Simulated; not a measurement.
**Run report: Mg2S2 (charge +1), molecular dynamics**

The run: molecular dynamics of Mg2S2, charge +1, multiplicity 2. Method and program: UKS PBE/def2-SVP.

The geometry comes from this level: PBE0-D4/def2-TZVP. Figures and captions count atoms from 1; the log counts them from 0 in places.

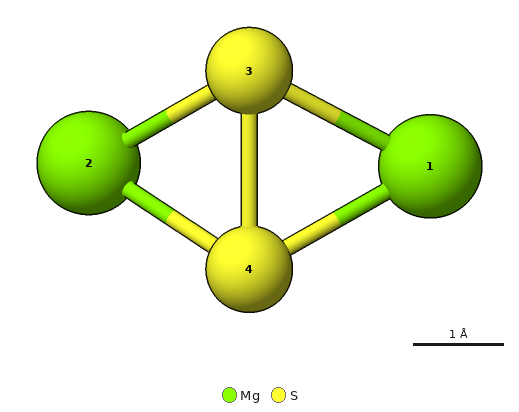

Figure 1. The starting structure (ball-and-stick view, seen on its broad side; atoms are numbered from 1 in the order of the input). Sticks mark near contacts.

### Summary

- outcome: finished
- mean temperature over the second half: 1062 K
- trajectory: 15 steps, 30 fs
- ensemble: nve
- temperature in the input: 1500 K
- time step: 2 fs
- potential energy (last step): −32527.8458 eV
- ⟨S²⟩ (last step): 0.753
- SCF solution under orbital rotations (last step): stable
- largest force (length of the vector) (last step): 1.077 eV/Å
- hardware: 4 threads of Arm Neoverse V2, 23 GiB of memory available, shared host
- wall time: 16 s (CPU time 57 s)
- peak memory: 0.15 GiB

### Notes

So short a trajectory is not equilibrated.

### The input
```yaml
crystal:
  periodic: [false, false, false]
  atoms:
    - {symbol: Mg, position_ang: [1.412380, -1.214164, -0.660959]}
    - {symbol: Mg, position_ang: [-1.224968, 1.548447, -0.087484]}
    - {symbol: S, position_ang: [0.681276, 0.473049, 0.854226]}
    - {symbol: S, position_ang: [-0.868678, -0.807332, -0.105794]}
basis:
  gaussian: {orbitals: def2-SVP}
total_charge: 1
magnetization: {spin_polarized: true, initial_magnetization: 1}
hamiltonian: {xc: {name: PBE}}
md: {timestep: 2 fs, n_steps: 15, ensemble: nve, temperature: 1500, initial_velocities: maxwell_boltzmann, seed: 725}
scf: {omitted_lower_state_checks: [starts]}
```

Launched with:
```bash
dft run in.yaml --threads 4 --pin off --events-out ev --progress --plain --max-ram 3916MiB
```

### Output
```
Functional definition: PBE
  name "PBE"
  cite "Perdew, Burke & Ernzerhof, Phys. Rev. Lett. 77, 3865 (1996) doi:10.1103/PhysRevLett.77.3865"
  parent pbe
  parameter kappa = 0.804
  parameter beta = 0.06672455060314922
  exchange = pbe_x(kappa = kappa, mu = beta*pi^2/3)
  correlation = pbe_c(beta = beta)
these checks for a lower state are left out or cut short: starts
768 factors; their error is unknown
mean field evaluation 1: about -32512.9835 eV, gradient 4.1e1 eV
mean field evaluation 2: about -32399.6371 eV, gradient 1.1e2 eV
mean field evaluation 4: about -32527.6610 eV, gradient 6.1e0 eV
mean field evaluation 8: about -32527.9761 eV, gradient 2.4e-1 eV
mean field evaluation 16: about -32527.9081 eV, gradient 1.0e-5 eV
mean field -32527.90810975 eV, -1195.3785748253 hartree, gradient 1.0e-5 eV, S^2 0.752112; 0 other end points of the search recorded, 0 dependent functions left out
the calculation of the forces begins
reference -32527.90816076 eV, -1195.3785766998 hartree; 28, 27 occupied and 44, 45 virtual orbitals, 768 factors
md step     0: t =     0.00 fs  T =  1500.0 K  F+E_penalty+E_count = -32527.90810975 eV  E_kin = 0.387780 eV  conserved = -32527.52032975 eV  (29 SCF iters)
these checks for a lower state are left out or cut short: starts, cluster_reference, orbital_swaps, neighbouring_geometries, increment
768 factors; their error is unknown
mean field -32527.86401989 eV, -1195.3769545530 hartree, gradient 1.4e-5 eV, S^2 0.752077; 0 other end points of the search recorded, 0 dependent functions left out
[... from here on the field's lines of each further geometry are left out, up to the last ...]
md step     1: t =     2.00 fs  T =  1330.4 K  F+E_penalty+E_count = -32527.86401989 eV  E_kin = 0.343935 eV  conserved = -32527.52008523 eV  (32 SCF iters)
md step     2: t =     4.00 fs  T =  1129.4 K  F+E_penalty+E_count = -32527.81166825 eV  E_kin = 0.291967 eV  conserved = -32527.51970081 eV  (32 SCF iters)
md step     3: t =     6.00 fs  T =   921.9 K  F+E_penalty+E_count = -32527.75755089 eV  E_kin = 0.238323 eV  conserved = -32527.51922831 eV  (32 SCF iters)
md step     4: t =     8.00 fs  T =   737.2 K  F+E_penalty+E_count = -32527.70933437 eV  E_kin = 0.190572 eV  conserved = -32527.51876190 eV  (32 SCF iters)
md step     5: t =    10.00 fs  T =   603.3 K  F+E_penalty+E_count = -32527.67439376 eV  E_kin = 0.155977 eV  conserved = -32527.51841682 eV  (31 SCF iters)
md step     6: t =    12.00 fs  T =   540.7 K  F+E_penalty+E_count = -32527.65808162 eV  E_kin = 0.139794 eV  conserved = -32527.51828804 eV  (33 SCF iters)
md step     7: t =    14.00 fs  T =   556.6 K  F+E_penalty+E_count = -32527.66231727 eV  E_kin = 0.143905 eV  conserved = -32527.51841222 eV  (33 SCF iters)
md step     8: t =    16.00 fs  T =   643.3 K  F+E_penalty+E_count = -32527.68505147 eV  E_kin = 0.166299 eV  conserved = -32527.51875200 eV  (34 SCF iters)
md step     9: t =    18.00 fs  T =   779.9 K  F+E_penalty+E_count = -32527.72083491 eV  E_kin = 0.201623 eV  conserved = -32527.51921183 eV  (32 SCF iters)
md step    10: t =    20.00 fs  T =   938.3 K  F+E_penalty+E_count = -32527.76225768 eV  E_kin = 0.242581 eV  conserved = -32527.51967689 eV  (31 SCF iters)
md step    11: t =    22.00 fs  T =  1089.5 K  F+E_penalty+E_count = -32527.80169888 eV  E_kin = 0.281647 eV  conserved = -32527.52005200 eV  (31 SCF iters)
md step    12: t =    24.00 fs  T =  1208.9 K  F+E_penalty+E_count = -32527.83280777 eV  E_kin = 0.312524 eV  conserved = -32527.52028364 eV  (30 SCF iters)
md step    13: t =    26.00 fs  T =  1280.4 K  F+E_penalty+E_count = -32527.85137826 eV  E_kin = 0.331018 eV  conserved = -32527.52036040 eV  (32 SCF iters)
md step    14: t =    28.00 fs  T =  1297.0 K  F+E_penalty+E_count = -32527.85558954 eV  E_kin = 0.335288 eV  conserved = -32527.52030124 eV  (32 SCF iters)
the calculation of the forces begins
reference -32527.84581708 eV, -1195.3762856119 hartree; 28, 27 occupied and 44, 45 virtual orbitals, 768 factors
these checks for a lower state are left out or cut short: starts
768 factors; their error is unknown
mean field -32527.84576624 eV, -1195.3762837437 hartree, gradient 1.7e-5 eV, S^2 0.752675; 0 other end points of the search recorded, 0 dependent functions left out
the calculation of the forces begins
reference -32527.84581708 eV, -1195.3762856119 hartree; 28, 27 occupied and 44, 45 virtual orbitals, 768 factors
md step    15: t =    30.00 fs  T =  1259.6 K  F+E_penalty+E_count = -32527.84576624 eV  E_kin = 0.325623 eV  conserved = -32527.52014326 eV  (15 SCF iters)
```

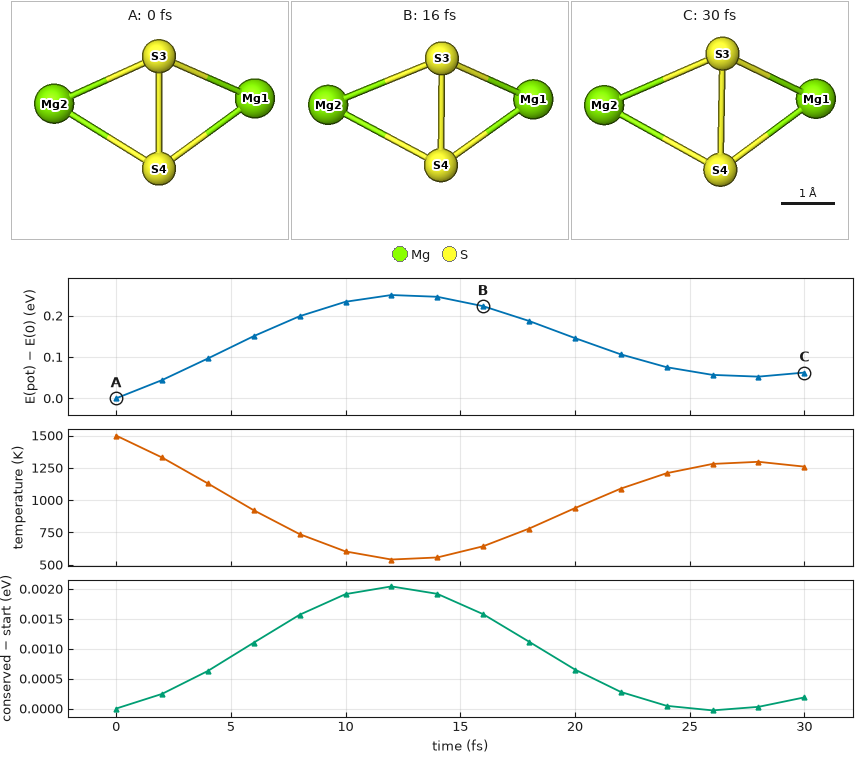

Figure 2. Frames of the molecular dynamics (ball-and-stick, seen at a tilt) above the curves, on which the letters mark them. The trajectory kept here has 16 frames over 30 fs. The temperature starts at 1500 K, ranges from 541 to 1500 K and averages 1062 K over the second half. The potential energy ends 0.062 eV above its first value. The conserved quantity stays within 0.0021 eV. After an unweighted best fit of the last frame on the first, the root-mean-square displacement is 0.14 Å.

```
Total energy: -32527.84581708 eV, -1195.3762856119 hartree
Atom 0 at     1.427898    -1.226490    -0.730200 Å, force    -0.071206     0.239240     0.199164 eV/Å
Atom 1 at    -1.355423     1.687164    -0.190235 Å, force     0.655213    -0.801853     0.295248 eV/Å
Atom 2 at     0.764126     0.424350     0.956256 Å, force    -0.301645     0.223457    -0.399627 eV/Å
Atom 3 at    -0.864393    -0.854451    -0.077435 Å, force    -0.282362     0.339156    -0.094784 eV/Å
Dipole moment:     0.286480     0.291034    -1.044110 e Å
Checks for a lower state left out: starts
```

### Trajectory as extended XYZ (Å, eV, eV/Å), 16 frames, from step=0 to step=15
```
4
Properties=species:S:1:pos:R:3:forces:R:3 step=0 time_fs=0.0 energy=-32527.90811 temperature=1500.0
Mg    1.4124   -1.2142   -0.6610    0.4955  -0.3141  -0.3810
Mg   -1.2250    1.5484   -0.0875   -0.3507   0.5723  -0.1970
S     0.6813    0.4730    0.8542    0.8016   0.5930   0.8304
S    -0.8687   -0.8073   -0.1058   -0.9465  -0.8512  -0.2524
4
Properties=species:S:1:pos:R:3:forces:R:3 step=1 time_fs=2.0 energy=-32527.86402 temperature=1330.4
Mg    1.4036   -1.2098   -0.6591    0.6527  -0.3995  -0.4768
Mg   -1.2344    1.5568   -0.0942   -0.2741   0.5064  -0.1641
S     0.6776    0.4575    0.8510    0.9528   0.9035   1.0141
S    -0.8511   -0.8014   -0.0989   -1.3313  -1.0105  -0.3732
4
Properties=species:S:1:pos:R:3:forces:R:3 step=2 time_fs=4.0 energy=-32527.81167 temperature=1129.4
Mg    1.3958   -1.2061   -0.6581    0.8017  -0.4772  -0.5664
Mg   -1.2443    1.5660   -0.1012   -0.1933   0.4253  -0.1295
S     0.6750    0.4430    0.8491    1.1012   1.2042   1.1890
S    -0.8352   -0.7967   -0.0924   -1.7096  -1.1524  -0.4931
4
Properties=species:S:1:pos:R:3:forces:R:3 step=3 time_fs=6.0 energy=-32527.75755 temperature=921.9
Mg    1.3893   -1.2032   -0.6579    0.9328  -0.5411  -0.6433
Mg   -1.2545    1.5759   -0.1084   -0.1100   0.3317  -0.0938
S     0.6738    0.4299    0.8485    1.2333   1.4752   1.3405
S    -0.8213   -0.7933   -0.0865   -2.0561  -1.2658  -0.6034
4
Properties=species:S:1:pos:R:3:forces:R:3 step=4 time_fs=8.0 energy=-32527.70933 temperature=737.2
Mg    1.3843   -1.2011   -0.6588    1.0357  -0.5852  -0.7007
Mg   -1.2649    1.5863   -0.1158   -0.0259   0.2288  -0.0575
S     0.6740    0.4186    0.8496    1.3329   1.6950   1.4524
S    -0.8099   -0.7915   -0.0814   -2.3426  -1.3386  -0.6942
4
Properties=species:S:1:pos:R:3:forces:R:3 step=5 time_fs=10.0 energy=-32527.67439 temperature=603.3
Mg    1.3810   -1.2000   -0.6607    1.1011  -0.6042  -0.7324
Mg   -1.2754    1.5971   -0.1232    0.0575   0.1198  -0.0209
S     0.6759    0.4094    0.8524    1.3843   1.8446   1.5094
S    -0.8013   -0.7913   -0.0771   -2.5429  -1.3602  -0.7561
4
Properties=species:S:1:pos:R:3:forces:R:3 step=6 time_fs=12.0 energy=-32527.65808 temperature=540.7
Mg    1.3793   -1.1998   -0.6639    1.1225  -0.5950  -0.7337
Mg   -1.2857    1.6080   -0.1307    0.1389   0.0077   0.0155
S     0.6794    0.4024    0.8570    1.3763   1.9113   1.5008
S    -0.7957   -0.7927   -0.0737   -2.6377  -1.3240  -0.7827
4
Properties=species:S:1:pos:R:3:forces:R:3 step=7 time_fs=14.0 energy=-32527.66232 temperature=556.6
Mg    1.3795   -1.2005   -0.6682    1.0968  -0.5567  -0.7026
Mg   -1.2958    1.6190   -0.1381    0.2174  -0.1045   0.0516
S     0.6846    0.3977    0.8635    1.3043   1.8909   1.4226
S    -0.7934   -0.7958   -0.0712   -2.6184  -1.2296  -0.7715
4
Properties=species:S:1:pos:R:3:forces:R:3 step=8 time_fs=16.0 energy=-32527.68505 temperature=643.3
Mg    1.3814   -1.2022   -0.6736    1.0256  -0.4916  -0.6403
Mg   -1.3056    1.6298   -0.1455    0.2918  -0.2146   0.0871
S     0.6913    0.3952    0.8716    1.1722   1.7893   1.2787
S    -0.7942   -0.8003   -0.0697   -2.4896  -1.0831  -0.7254
4
Properties=species:S:1:pos:R:3:forces:R:3 step=9 time_fs=18.0 energy=-32527.72084 temperature=779.9
Mg    1.3850   -1.2046   -0.6800    0.9142  -0.4041  -0.5504
Mg   -1.3149    1.6402   -0.1527    0.3616  -0.3204   0.1216
S     0.6995    0.3949    0.8813    0.9911   1.6208   1.0801
S    -0.7979   -0.8061   -0.0690   -2.2669  -0.8963  -0.6513
4
Properties=species:S:1:pos:R:3:forces:R:3 step=10 time_fs=20.0 energy=-32527.76226 temperature=938.3
Mg    1.3900   -1.2076   -0.6873    0.7714  -0.3005  -0.4389
Mg   -1.3236    1.6502   -0.1597    0.4259  -0.4203   0.1550
S     0.7088    0.3966    0.8923    0.7768   1.4044   0.8426
S    -0.8045   -0.8130   -0.0691   -1.9741  -0.6836  -0.5586
4
Properties=species:S:1:pos:R:3:forces:R:3 step=11 time_fs=22.0 energy=-32527.80170 temperature=1089.5
Mg    1.3962   -1.2112   -0.6953    0.6073  -0.1877  -0.3131
Mg   -1.3317    1.6595   -0.1665    0.4843  -0.5131   0.1869
S     0.7191    0.3999    0.9043    0.5459   1.1608   0.5834
S    -0.8134   -0.8207   -0.0699   -1.6375  -0.4600  -0.4571
4
Properties=species:S:1:pos:R:3:forces:R:3 step=12 time_fs=24.0 energy=-32527.83281 temperature=1208.9
Mg    1.4033   -1.2150   -0.7038    0.4325  -0.0723  -0.1804
Mg   -1.3390    1.6679   -0.1730    0.5364  -0.5981   0.2170
S     0.7301    0.4047    0.9170    0.3132   0.9084   0.3184
S    -0.8242   -0.8289   -0.0713   -1.2820  -0.2380  -0.3551
4
Properties=species:S:1:pos:R:3:forces:R:3 step=13 time_fs=26.0 energy=-32527.85138 temperature=1280.4
Mg    1.4112   -1.2189   -0.7126    0.2563   0.0400  -0.0473
Mg   -1.3454    1.6755   -0.1792    0.5822  -0.6746   0.2452
S     0.7414    0.4105    0.9301    0.0898   0.6618   0.0605
S    -0.8366   -0.8375   -0.0731   -0.9283  -0.0271  -0.2584
4
Properties=species:S:1:pos:R:3:forces:R:3 step=14 time_fs=28.0 energy=-32527.85559 temperature=1297.0
Mg    1.4195   -1.2228   -0.7215    0.0866   0.1448   0.0805
Mg   -1.3509    1.6819   -0.1849    0.6217  -0.7425   0.2714
S     0.7528    0.4172    0.9433   -0.1166   0.4313  -0.1808
S    -0.8502   -0.8461   -0.0751   -0.5917   0.1664  -0.1711
4
Properties=species:S:1:pos:R:3:forces:R:3 step=15 time_fs=30.0 energy=-32527.84577 temperature=1259.6
Mg    1.4279   -1.2265   -0.7302   -0.0712   0.2392   0.1992
Mg   -1.3554    1.6872   -0.1902    0.6552  -0.8019   0.2952
S     0.7641    0.4244    0.9563   -0.3016   0.2235  -0.3996
S    -0.8644   -0.8545   -0.0774   -0.2824   0.3392  -0.0948
```
